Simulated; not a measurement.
# Which transitions make the dielectric constant of GeS?

GeS, orthorhombic, space group Pnma (No. 62), with a = 10.481 Å, b = 3.646 Å and c = 4.299 Å. The program computed the response with PBE, for independent particles, on a mesh of 2 × 6 × 6 k-points, with Gaussian lines of 0.17 eV full width. The field points along the crystal's 10.48 Å period.

All transitions between bands add to the electrons' share of the dielectric constant, ε∞, each weighted by the inverse of its energy.

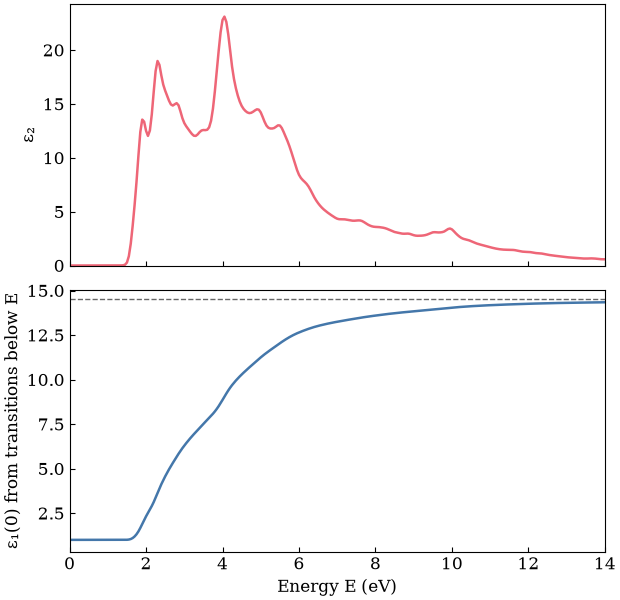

The lower curve adds up the transitions by ε₁(0) = 1 + (2/π) ∫ ε₂(E)/E dE, from zero to the energy on the axis. The dashed line marks where the run's own curve of ε₁ starts, 14.50. Half of what exceeds 1 is reached at 3.6 eV; transitions above 8 eV add 0.91. The integral ends at 14.34, so a small part comes from transitions beyond the plot. Weighted with E instead of 1/E, the same integral counts electrons: up to 14 eV it comes to 8.0 electrons for each GeS.

Local fields, left out here, as a rule lower ε∞. Since PBE tends to underestimate gaps, a measured ε∞ is probably lower.

The run (SCF and optical response, PBE, GeS, 8 atoms, k-mesh 2×6×5, cutoff 420 eV, dense mesh 2×6×6) took 51 s on 4 threads of Intel Xeon Platinum 8488C (Sapphire Rapids), shared host.
